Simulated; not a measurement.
TiClO

The calculation's input:

```
crystal:
  lattice:
    - [3.38, 0.0, 0.0]
    - [0.0, 3.79, 0.0]
    - [0.0, 0.0, 8.03]
  atoms:
    - { symbol: Ti, position: [0.5, 0.0, 0.878] }
    - { symbol: Ti, position: [0.0, 0.5, 0.122] }
    - { symbol: Cl, position: [0.0, 0.0, 0.68] }
    - { symbol: Cl, position: [0.5, 0.5, 0.32] }
    - { symbol: O, position: [0.0, 0.0, 0.065] }
    - { symbol: O, position: [0.5, 0.5, 0.935] }
kpoints:
  mp_grid: { grid: [8, 7, 4] }
scf:
  occupations: { method: fermi_dirac, width: 0.05 }
hamiltonian:
  xc: pbesol
  pseudopotentials: { kind: all_electron, datasets: crystal }
output:
  forces: true
  stress: true
  eigenvalues: true
  dos: { projected: false, de: 0.1, e_range: [-10, 10] }
  elf: true
  volumetric_format: npy
```

Run with:

```sh
dft run input.yaml --threads 4 --pin off --max-ram 12288MiB --backend cpu --events-out ev --progress --plain --runs-dir out
```

Below, planes, directions and counts refer to the conventional cell (a = 3.38 Å, b = 3.79 Å, c = 8.03 Å, α = 90.00°, β = 90.00°, γ = 90.00°).

Space group Pmmn; not relaxed (largest force 1.8 eV/Å).

Method: Kohn-Sham DFT of a periodic cell, PBEsol, all-electron PAW datasets made for the crystal.

In a PAW calculation such maps are meaningful between the atoms, not at the nuclei.

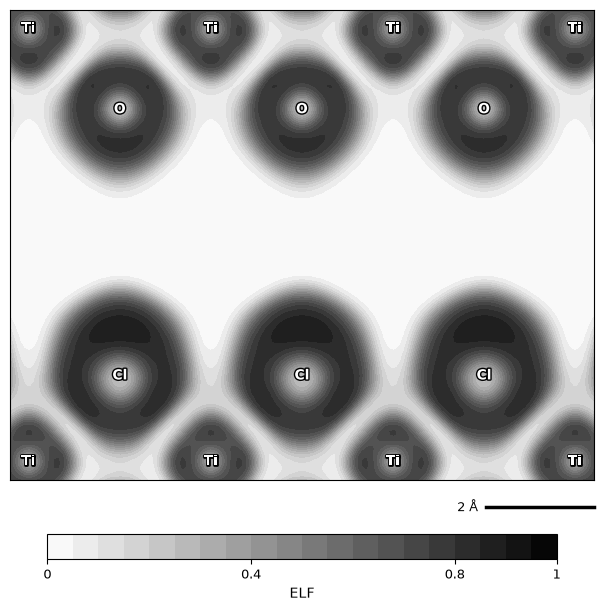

Figure 1. Electron localisation function on the (010) plane of the conventional cell.

Question: Describe what can be read from this map.

Answer:
- The section cuts through Ti, Cl and O sites.
- Ti–Cl (2.32 Å): the ELF peaks at about 0.80 in the valence shell of Cl, 0.8 Å from its nucleus, and is about 0.40 at the midpoint.
- Ti–O (2.26 Å): the ELF peaks at about 0.80 in the valence shell of O, 0.7 Å from its nucleus, and is about 0.10 at the midpoint; no shared electron pair shows on this line.
- The features right at Ti lie inside the PAW spheres, where the map follows smoothed inner orbitals and isn't to be read closely.

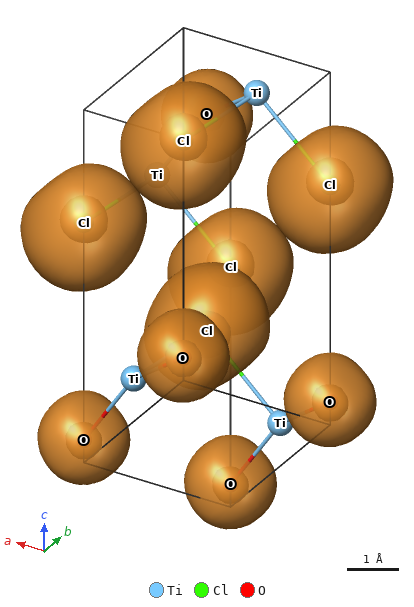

Figure 2. Isosurface of the ELF at 0.65 (orange), seen at an oblique angle. Core shells are left out. Sticks mark near contacts.

Question: Where are the electrons localised?

Answer: The surface consists of two regions wrapped around Cl (the valence shell of each) and two regions wrapped around O (the valence shell of each), counted in one cell of 6 atoms. Any copies at cell faces, edges or corners count once. Profiles from the grid: Ti–O (1.95 Å): the ELF peaks at about 0.80 in the valence shell of O, 0.6 Å from its nucleus, and is about 0.20 at the midpoint (no shared electron pair shows on this line).

Question: Does the calculation give a band gap?

Answer: It is metallic or semimetallic at this level of theory: no gap opens; semilocal functionals without U, or without the true magnetic order, often close the gap of such compounds.

Cost: the run behind this (6 atoms in its input) took 92 s on 4 threads of Intel Xeon at 2.5 GHz (Skylake/Cascade Lake), with a peak memory of 1.4 GiB. The host was shared, and the program was a development build.
